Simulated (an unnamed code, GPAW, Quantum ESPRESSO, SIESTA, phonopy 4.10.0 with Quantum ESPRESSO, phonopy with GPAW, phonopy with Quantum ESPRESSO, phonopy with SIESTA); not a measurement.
# SnTe (Fm-3m): modes at Γ in several programs

Is this structure of SnTe (Fm-3m) stable at the zone centre, and do the programs agree?

Method: DFT LDA, scalar-relativistic, plane waves, JTH PAW pseudopotentials (first level), in Quantum ESPRESSO 7.5.

The database entry behind the starting cell differs from later determinations by our own check (about 0.3 % short), so it need not match the best structure at ambient conditions.

**1. The starting structure**

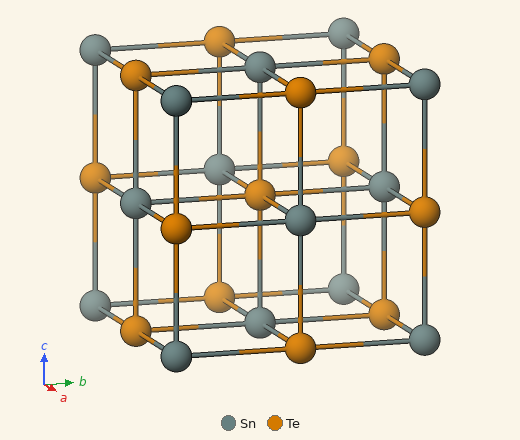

The starting structure, seen slightly off an axis (tin teal, tellurium orange). This picture shows the conventional cell, with its axes. Some periodic images of atoms are drawn too.

**2. A probe with smearing**

A cheap run with smearing and empty bands tells whether the crystal has a gap, which sets the smearing width and the k meshes later on.

This step: DFT LDA, scalar-relativistic, plane waves, PAW; PAW set soft_1 (unnamed code).

The input, input.yaml:

```yaml
crystal:
  lattice:
    - [0.0, 3.15085, 3.15085]
    - [3.15085, 0.0, 3.15085]
    - [3.15085, 3.15085, 0.0]
  atoms:
    - { symbol: Sn, position: [0.0, 0.0, 0.0] }
    - { symbol: Te, position: [0.5, 0.5, 0.5] }
kpoints:
  mp_grid: { grid: [6, 6, 6] }
hamiltonian:
  xc: lda
  pseudopotentials: { kind: paw, paw: { folder: soft_1 }, xc_functional: pbe }
scf:
  occupations: { method: gaussian, width: 0.1 }
output:
  forces: true
  stress: true
  eigenvalues: true
```

Command:

```console
$ dft run input.yaml --threads 4 --pin off --max-ram 9216MiB --backend cpu --events-out ev --progress --plain --runs-dir out
```

Numbers of over 12 decimals in the logs are rounded to 6 here.

What it wrote:

```text
Engine: dft, x86_64-unknown-linux-gnu
Pseudopotentials: kind: paw
Pseudopotential: Sn, paw, valence charge 14, recommended cutoff 420 eV (normal), soft_1/Sn.paw
Pseudopotential: Te, paw, valence charge 16, recommended cutoff 420 eV (normal), soft_1/Te.paw
Functional definition: SPW92
  exchange = slater_x
  correlation = pw_c
Crystal: 2 atoms, lattice volume = 62.562 Å³
Basis set: ecut = 420 eV, 1243 PW (Γ)
Bands: 19, of which v1, the nominal top of the filled ones, is band 15 counted from 1 (14 counted from 0)
Symmetry: 48 space group operations
Space group: Fm-3m (ITA 225), of the structure as read, at distance tolerance 4.0e-5 Å
k-points: 16 of 216
Non-local potential: Sn, projectors of the file, l = 0: 2, l = 1: 2, l = 2: 2, l = 3: 1
Non-local potential: Te, projectors of the file, l = 0: 2, l = 1: 2, l = 2: 2, l = 3: 1
[...]
E_ewald      = -2925.490525
  E_core_change = 1.103533  (= ΣΔE_core)
  E_smearing   = -0.001581  (= −TS)
  E_closure    = 0.000000  (closes the sum)
  Σ components = -12707.402929   (vs F -12707.402929, Δ=0.00e0)
--- Forces (eV/Å), atoms counted from 1 ---
  atom   1  Sn     0.00000000    -0.00000000     0.00000000
  atom   2  Te     0.00000000    -0.00000000    -0.00000000
  max |Σ_I F_I| component: 4.08e-29 eV/Å
--- Stress (GPa, compression-positive) ---
       -1.509574       0.000000       0.000000
        0.000000      -1.509574       0.000000
        0.000000      -0.000000      -1.509574
  P = ⅓ Tr σ = -1.5096 GPa (-15.096 kbar)
--- Band table (eV; the first three rows and the last of 16) ---
  k-point 0: bands = [... 11 lower, 4.5082, 7.2456, 7.2456, 7.2456, 12.6486, 12.6486, 12.6486, 14.1959]
  k-point 1: bands = [... 11 lower, 3.4470, 7.2910, 7.2910, 7.9375, 11.6339, 11.6339, 11.6521, 14.1378]
  k-point 2: bands = [... 11 lower, 1.8092, 7.4532, 7.4532, 8.7041, 10.2966, 10.2966, 10.3094, 15.2210]
  k-point 15: bands = [... 11 lower, 2.0803, 4.1583, 5.0369, 7.4709, 11.4331, 12.8365, 14.6801, 14.9041]
[key lines of the parts left out:]
SCF converged after 7 iterations
Free energy (F): -12707.402929 eV
Fermi energy:    9.357435 eV
```

It took 2.8 s on 4 threads of Intel Xeon at 2.50GHz (Skylake/Cascade Lake), shared host; peak memory 0.33 GiB; 3.3 s of CPU time.

Worked out from the results:

| Property | Result |
| --- | --- |
| pressure | -1.510 GPa |
| volume per atom | 31.28 Å³ |
| gap on the k-mesh | 0.1056 eV |

A gap of 0.11 eV on this mesh is too small to trust, so smearing is kept; the start stands at -1.5 GPa.

**3. The level's own cell, Quantum ESPRESSO LDA**

A level has its own equilibrium cell, which is sought here; levels that aren't relaxed below take the first one's cell. Plane waves with JTH PAW potentials: the basis doesn't move with the atoms and converges with the cutoff.

This step: DFT LDA, scalar-relativistic, plane waves, JTH PAW pseudopotentials (Quantum ESPRESSO 7.5).

The input, relax.py:

```python
import os
import numpy as np
from ase.io import read, write
from ase.calculators.espresso import Espresso, EspressoProfile
from ase.constraints import FixSymmetry
from ase.optimize import BFGS
from ase.filters import FrechetCellFilter

def calculator(label):
    return Espresso(profile=EspressoProfile(command='mpirun -n 4 pw.x -nk 4', pseudo_dir=os.path.abspath('pseudo')), directory=label,
                    pseudopotentials={'Sn': 'Sn.upf', 'Te': 'Te.upf'}, kpts=(10, 10, 10),
                    input_data=dict(ecutwfc=54.0, ecutrho=270.0, occupations='smearing', smearing='fd', degauss=0.00735, conv_thr=1e-10,
                                    mixing_beta=0.7, electron_maxstep=200, tprnfor=True, tstress=True))

atoms = read('POSCAR')
atoms.set_constraint(FixSymmetry(atoms, symprec=1e-3))
atoms.calc = calculator('relax')
opt = BFGS(FrechetCellFilter(atoms), trajectory='relax.traj')
if not opt.run(fmax=0.002, steps=80):
    raise RuntimeError('relaxation not converged')
print('cell', atoms.cell.cellpar().round(4), 'volume per atom', round(atoms.get_volume() / len(atoms), 4))
```

The input, POSCAR:

```
Sn Te
 1.0000000000000000
     0.0000000000000000    3.1508500000000002    3.1508500000000002
     3.1508500000000002    0.0000000000000000    3.1508500000000002
     3.1508500000000002    3.1508500000000002    0.0000000000000000
 Sn  Te 
   1   1
Direct
  0.0000000000000000  0.0000000000000000 -0.0000000000000000
  0.5000000000000000  0.5000000000000000  0.5000000000000000
```

Command:

```console
$ python relax.py
```

What it wrote:

```text
[clock times left out]
Step          Energy          fmax
BFGS:    0   -10648.574487        0.344768
BFGS:    1   -10648.578413        0.279423
BFGS:    2   -10648.584109        0.014944
BFGS:    3   -10648.584267        0.000526
cell [ 4.4008  4.4008  4.4008 60.     60.     60.    ] volume per atom 30.1336
```

Relaxation path:

| step | energy less that of the first step (eV) | volume (Å³) |
| --- | --- | --- |
| 1 | 0.0000 | 62.56 |
| 2 | -0.0039 | 62.10 |
| 3 | -0.0096 | 60.17 |
| 4 | -0.0098 | 60.27 |

| conventional cell, symmetrised | before | after | change |
| --- | --- | --- | --- |
| a (Å) | 6.302 | 6.224 | -1.2 % |
| b (Å) | 6.302 | 6.224 | -1.2 % |
| c (Å) | 6.302 | 6.224 | -1.2 % |
| volume (Å³/atom) | 31.28 | 30.13 | -3.7 % |

Final coordinates:

```
CELL_PARAMETERS angstrom
0.00000 3.11184 3.11184
3.11184 0.00000 3.11184
3.11184 3.11184 0.00000
ATOMIC_POSITIONS crystal
Sn 0.00000 0.00000 0.00000
Te 0.50000 0.50000 0.50000
```

Worked out from the results:

| Item | Value |
| --- | --- |
| volume per atom | 30.13 Å³ |

The cutoff is raised for this step, since the stress converges more slowly than the forces and a low one would shrink the cell.

**4. Forces on displaced atoms, Quantum ESPRESSO LDA (own cell)**

At the zone centre all cells move alike, so single atoms of the unit cell are moved, by 0.02 Å along the few directions that symmetry leaves unlike.

The input, forces.py:

```python
import os
import numpy as np
from ase.io import read, write
from ase.calculators.espresso import Espresso, EspressoProfile
from glob import glob

def calculator(label):
    return Espresso(profile=EspressoProfile(command='mpirun -n 4 pw.x -nk 4', pseudo_dir=os.path.abspath('pseudo')), directory=label,
                    pseudopotentials={'Sn': 'Sn.upf', 'Te': 'Te.upf'}, kpts=(10, 10, 10),
                    input_data=dict(ecutwfc=40.0, ecutrho=200.0, occupations='smearing', smearing='fd', degauss=0.00735, conv_thr=1e-10,
                                    mixing_beta=0.7, electron_maxstep=200, tprnfor=True, tstress=False))

forces = []
for name in sorted(glob('POSCAR-*')):
    atoms = read(name, format='vasp')
    atoms.calc = calculator(name.replace('POSCAR', 'disp'))
    forces.append(atoms.get_forces())
    print(name, 'energy', round(atoms.get_potential_energy(), 6), 'eV  largest force', round(float(abs(forces[-1]).max()), 5), 'eV/A', flush=True)
np.save('forces.npy', np.array(forces))
```

The input, POSCAR:

```
Sn Te
 1.0000000000000000
     0.0000000000000000    3.1118383999999994    3.1118384000000012
     3.1118384000000008    0.0000000000000000    3.1118384000000008
     3.1118384000000008    3.1118383999999990    0.0000000000000000
 Sn  Te 
   1   1
Direct
  0.0000000000000000  0.0000000000000000  0.0000000000000000
  0.4999999999999998  0.5000000000000001  0.4999999999999999
```

The input, displace.py:

```python
import phonopy
from phonopy.interface.calculator import read_crystal_structure, write_supercells_with_displacements

cell, info = read_crystal_structure('POSCAR', interface_mode='vasp')
ph = phonopy.Phonopy(cell, supercell_matrix=[1, 1, 1], primitive_matrix='P')
ph.generate_displacements(distance=0.02)
write_supercells_with_displacements('vasp', ph.supercell, ph.supercells_with_displacements)
ph.save('phonopy_disp.yaml')
print(len(ph.supercells_with_displacements), 'displaced supercells of', len(ph.supercell), 'atoms')
```

Command:

```console
$ python displace.py
$ python forces.py
```

What it wrote:

```text
POSCAR-001 energy -10648.566215 eV  largest force 0.00396 eV/A
POSCAR-002 energy -10648.566215 eV  largest force 0.00397 eV/A
```

The largest force component is 0.0040 eV/Å; forces this small want a tight SCF. The forces are taken at 40 Ry, well under the cutoff of the relaxation, so they carry a larger basis error.

**5. From forces to phonons, Quantum ESPRESSO LDA (own cell)**

Forces over shifts give the constants, symmetry fills in the rest, and the drift of the forces is removed so that the acoustic modes vanish at Γ.

The input, phonons.py:

```python
import numpy as np
import phonopy

ph = phonopy.load('phonopy_disp.yaml', produce_fc=False, is_nac=False)
f = np.load('forces.npy')
ph.forces = f - f.mean(axis=1, keepdims=True)
ph.produce_force_constants()
ph.symmetrize_force_constants()
ph.run_qpoints([[0, 0, 0]])
print('THz', np.round(ph.qpoints.frequencies[0], 3))
ph.set_irreps([0, 0, 0], degeneracy_tolerance=0.05)
ph.show_irreps()
```

Command:

```console
$ python phonons.py
```

What it wrote:

```text
THz [-0.     0.     0.     1.056  1.056  1.056]

-------------------------------
  Irreducible representations
-------------------------------
q-point: [0. 0. 0.]
Point group: m-3m
Point group at q-point: m-3m

Original rotation matrices:

     1         2         3         4         5         6
 --------  --------  --------  --------  --------  --------
  1  0  0  -1  0  0   1  1  1  -1 -1 -1   0  1  0   0 -1  0
  0  1  0   0 -1  0   0  0 -1   0  0  1   1  0  0  -1  0  0
  0  0  1   0  0 -1  -1  0  0   1  0  0  -1 -1 -1   1  1  1

     7         8         9        10        11        12
 --------  --------  --------  --------  --------  --------
  0  0 -1   0  0  1  -1 -1 -1   1  1  1   0 -1  0   0  1  0
  1  1  1  -1 -1 -1   0  0  1   0  0 -1  -1  0  0   1  0  0
  0 -1  0   0  1  0   0  1  0   0 -1  0   0  0 -1   0  0  1

    13        14        15        16        17        18
 --------  --------  --------  --------  --------  --------
  0  0  1   0  0 -1  -1  0  0   1  0  0   0  0  1   0  0 -1
 -1 -1 -1   1  1  1   0 -1  0   0  1  0   1  0  0  -1  0  0
  1  0  0  -1  0  0   1  1  1  -1 -1 -1   0  1  0   0 -1  0

    19        20        21        22        23        24
 --------  --------  --------  --------  --------  --------
 -1  0  0   1  0  0  -1 -1 -1   1  1  1   0 -1  0   0  1  0
  1  1  1  -1 -1 -1   0  1  0   0 -1  0   0  0 -1   0  0  1
  0  0 -1   0  0  1   1  0  0  -1  0  0   1  1  1  -1 -1 -1

    25        26        27        28        29        30
 --------  --------  --------  --------  --------  --------
  0  1  0   0 -1  0   0  0 -1   0  0  1   1  0  0  -1  0  0
 -1 -1 -1   1  1  1   0 -1  0   0  1  0   0  0  1   0  0 -1
  0  0  1   0  0 -1  -1  0  0   1  0  0  -1 -1 -1   1  1  1

    31        32        33        34        35        36
 --------  --------  --------  --------  --------  --------
  1  1  1  -1 -1 -1   0  1  0   0 -1  0   0  0 -1   0  0  1
[...]
37        38        39        40        41        42
 --------  --------  --------  --------  --------  --------
[...]
43        44        45        46        47        48
 --------  --------  --------  --------  --------  --------
[...]
Transformation matrix:

 0.000  0.500  0.500
 0.500  0.000  0.500
 0.500  0.500  0.000

Rotation matrices after transformation matrix:

     E         i        C4        S4       C4^2       sgh
 --------  --------  --------  --------  --------  --------
[...]
C4        S4       C4^2       sgh       C2        sgd
 --------  --------  --------  --------  --------  --------
[...]
C4^2       sgh       C2        sgd       C3        S6
 --------  --------  --------  --------  --------  --------
[...]
C2        sgd       C3        S6        C4        S4
 --------  --------  --------  --------  --------  --------
[...]
C3        S6        C2        sgd       C3        S6
 --------  --------  --------  --------  --------  --------
[...]
C4        S4        C3        S6        C4        S4
 --------  --------  --------  --------  --------  --------
[...]
0  1  0   0 -1  0   0  0  1   0  0 -1   0  0  1   0  0 -1
  1  0  0  -1  0  0   1  0  0  -1  0  0   0 -1  0   0  1  0

    C3        S6        C2        sgd       C3        S6
 --------  --------  --------  --------  --------  --------
  0 -1  0   0  1  0  -1  0  0   1  0  0   0 -1  0   0  1  0
  0  0  1   0  0 -1   0  0  1   0  0 -1   0  0 -1   0  0  1
 -1  0  0   1  0  0   0  1  0   0 -1  0   1  0  0  -1  0  0

    C2        sgd       C3        S6        C4        S4
 --------  --------  --------  --------  --------  --------
 -1  0  0   1  0  0   0  1  0   0 -1  0   1  0  0  -1  0  0
  0  0 -1   0  0  1   0  0 -1   0  0  1   0  0 -1   0  0  1
  0 -1  0   0  1  0  -1  0  0   1  0  0   0  1  0   0 -1  0

Character table:

  1 (  -0.000): T1u
    ( 3,   0.0) ( 3, 180.0) ( 1,   0.0) ( 1, 180.0) ( 1, 180.0) ( 1,   0.0)
    ( 1,   0.0) ( 1, 180.0) ( 1, 180.0) ( 1,   0.0) ( 1, 180.0) ( 1,   0.0)
    ( 1, 180.0) ( 1,   0.0) ( 1, 180.0) ( 1,   0.0) ( 0,   0.0) ( 0,   0.0)
    ( 1, 180.0) ( 1,   0.0) ( 0,   0.0) ( 0,   0.0) ( 1,   0.0) ( 1, 180.0)
    ( 0,   0.0) ( 0,   0.0) ( 1, 180.0) ( 1,   0.0) ( 0,   0.0) ( 0,   0.0)
    ( 1,   0.0) ( 1, 180.0) ( 0,   0.0) ( 0,   0.0) ( 1,   0.0) ( 1, 180.0)
    ( 0,   0.0) ( 0,   0.0) ( 1, 180.0) ( 1,   0.0) ( 0,   0.0) ( 0,   0.0)
    ( 1, 180.0) ( 1,   0.0) ( 0,   0.0) ( 0,   0.0) ( 1,   0.0) ( 1, 180.0)

  4 (   1.056): T1u
    ( 3,   0.0) ( 3, 180.0) ( 1,   0.0) ( 1, 180.0) ( 1, 180.0) ( 1,   0.0)
    ( 1,   0.0) ( 1, 180.0) ( 1, 180.0) ( 1,   0.0) ( 1, 180.0) ( 1,   0.0)
    ( 1, 180.0) ( 1,   0.0) ( 1, 180.0) ( 1,   0.0) ( 0,   0.0) ( 0,   0.0)
    ( 1, 180.0) ( 1,   0.0) ( 0,   0.0) ( 0,   0.0) ( 1,   0.0) ( 1, 180.0)
    ( 0,   0.0) ( 0,   0.0) ( 1, 180.0) ( 1,   0.0) ( 0,   0.0) ( 0,   0.0)
    ( 1,   0.0) ( 1, 180.0) ( 0,   0.0) ( 0,   0.0) ( 1,   0.0) ( 1, 180.0)
    ( 0,   0.0) ( 0,   0.0) ( 1, 180.0) ( 1,   0.0) ( 0,   0.0) ( 0,   0.0)
    ( 1, 180.0) ( 1,   0.0) ( 0,   0.0) ( 0,   0.0) ( 1,   0.0) ( 1, 180.0)
```

Numbers from this step:

```yaml
highest_optical_zone_centre_mode_no_lo_to_term: 35.21 cm⁻¹
lowest_optical_zone_centre_mode: 35.21 cm⁻¹
```

No LO-TO term; unit eigenvectors of the mass-weighted matrix. Modes at Γ, with each element's share of the kinetic energy:

| mode | frequency (cm⁻¹) | symmetry | Sn % | Te % |
| --- | --- | --- | --- | --- |
| 1 | 0.0 | T1u | 48 | 52 |
| 2 | 0.0 | T1u | 48 | 52 |
| 3 | 0.0 | T1u | 48 | 52 |
| 4 | 35.2 | T1u | 52 | 48 |
| 5 | 35.2 | T1u | 52 | 48 |
| 6 | 35.2 | T1u | 52 | 48 |

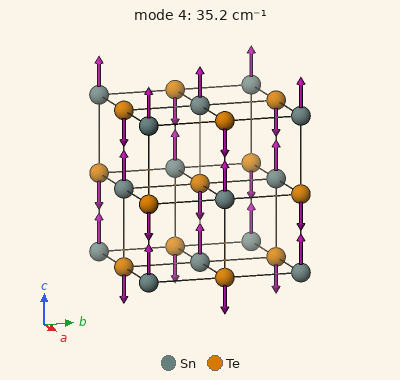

Displacement patterns of mode 4 at Γ; arrows are exaggerated. Some periodic images of atoms are drawn too.

The lowest optical mode at Γ lies at 35 cm⁻¹.

**6. The level's own cell, GPAW LDA**

A level has its own equilibrium cell, which is sought here; levels that aren't relaxed below take the first one's cell. Plane waves don't move with the atoms and converge with the cutoff; the PAW setups add fixed atomic parts.

This step: DFT LDA, scalar-relativistic, plane waves, GPAW PAW setups (GPAW 26.7.0).

The input, relax.py:

```python
import os
import numpy as np
from ase.io import read, write
from gpaw import GPAW, PW, FermiDirac
from ase.constraints import FixSymmetry
from ase.optimize import BFGS
from ase.filters import FrechetCellFilter

def calculator(label):
    return GPAW(mode=PW(650), xc='LDA', kpts={'size': (10, 10, 10), 'gamma': True}, occupations=FermiDirac(0.1),
                convergence={'forces': 1e-4, 'density': 1e-7}, maxiter=200, txt=label + '.txt')

atoms = read('POSCAR')
atoms.set_constraint(FixSymmetry(atoms, symprec=1e-3))
atoms.calc = calculator('relax')
opt = BFGS(FrechetCellFilter(atoms), trajectory='relax.traj')
if not opt.run(fmax=0.002, steps=80):
    raise RuntimeError('relaxation not converged')
print('cell', atoms.cell.cellpar().round(4), 'volume per atom', round(atoms.get_volume() / len(atoms), 4))
```

POSCAR is that of step 4.

Command:

```console
$ mpirun -n 4 gpaw python relax.py
```

What it wrote:

```text
[clock times left out]
Step          Energy          fmax
BFGS:    0       -9.144430        0.004687
BFGS:    1       -9.144431        0.003733
BFGS:    2       -9.144432        0.000002
cell [ 4.4001  4.4001  4.4001 60.     60.     60.    ] volume per atom 30.1187
cell [ 4.4001  4.4001  4.4001 60.     60.     60.    ] volume per atom 30.1187
cell [ 4.4001  4.4001  4.4001 60.     60.     60.    ] volume per atom 30.1187
cell [ 4.4001  4.4001  4.4001 60.     60.     60.    ] volume per atom 30.1187
```

Little changed from the start: no atom moved by 0.005 Å and no cell edge by 0.1 %.

Numbers from this step:

```
volume per atom : 30.12 Å³
```

Its volume is that of the first level within 0.05 %. The cutoff is raised for this step, since the stress converges more slowly than the forces and a low one would shrink the cell.

**7. Forces on displaced atoms, GPAW LDA (own cell)**

The input, forces.py:

```python
import os
import numpy as np
from ase.io import read, write
from gpaw import GPAW, PW, FermiDirac
from glob import glob
from ase.parallel import parprint, world

def calculator(label):
    return GPAW(mode=PW(600), xc='LDA', kpts={'size': (10, 10, 10), 'gamma': True}, occupations=FermiDirac(0.1),
                convergence={'forces': 1e-4, 'density': 1e-7}, maxiter=200, txt=label + '.txt')

forces = []
for name in sorted(glob('POSCAR-*')):
    atoms = read(name, format='vasp')
    atoms.calc = calculator(name.replace('POSCAR', 'disp'))
    forces.append(atoms.get_forces())
    parprint(name, 'energy', round(atoms.get_potential_energy(), 6), 'eV  largest force', round(float(abs(forces[-1]).max()), 5), 'eV/A', flush=True)
if world.rank == 0:
    np.save('forces.npy', np.array(forces))
```

The input, POSCAR:

```
Sn Te
 1.0000000000000000
     0.0000000000000000    3.1113267000000011    3.1113267000000016
     3.1113267000000011    0.0000000000000000    3.1113267000000011
     3.1113267000000011    3.1113267000000016    0.0000000000000000
 Sn  Te 
   1   1
Direct
  0.0000000000000000  0.0000000000000000  0.0000000000000000
  0.4999999999999999  0.5000000000000000  0.5000000000000000
```

displace.py is that of step 4.

Command:

```console
$ python displace.py
$ mpirun -n 4 gpaw python forces.py
```

What it wrote:

```text
POSCAR-001 energy -9.141188 eV  largest force 0.00326 eV/A
POSCAR-002 energy -9.141188 eV  largest force 0.00326 eV/A
```

Worked out from the results:

| Quantity | Value |
| --- | --- |
| net force left over, by displaced cell | 0, 0 eV/Å |

The largest force component is 0.0033 eV/Å; forces this small want a tight SCF.

[end of part 1 of 2]

[Host names and launcher messages were left out of these logs when they were recorded.]

[Logs are printed without paths, hosts, clocks, repeated set-up lines and the standing remarks that a program may print on its own settings, such as how far it seeks lower states.]

[Hosts, paths, dates, database ids (printed as entryN), source tags and the programs' standing remarks are cut or masked in the printed files.]
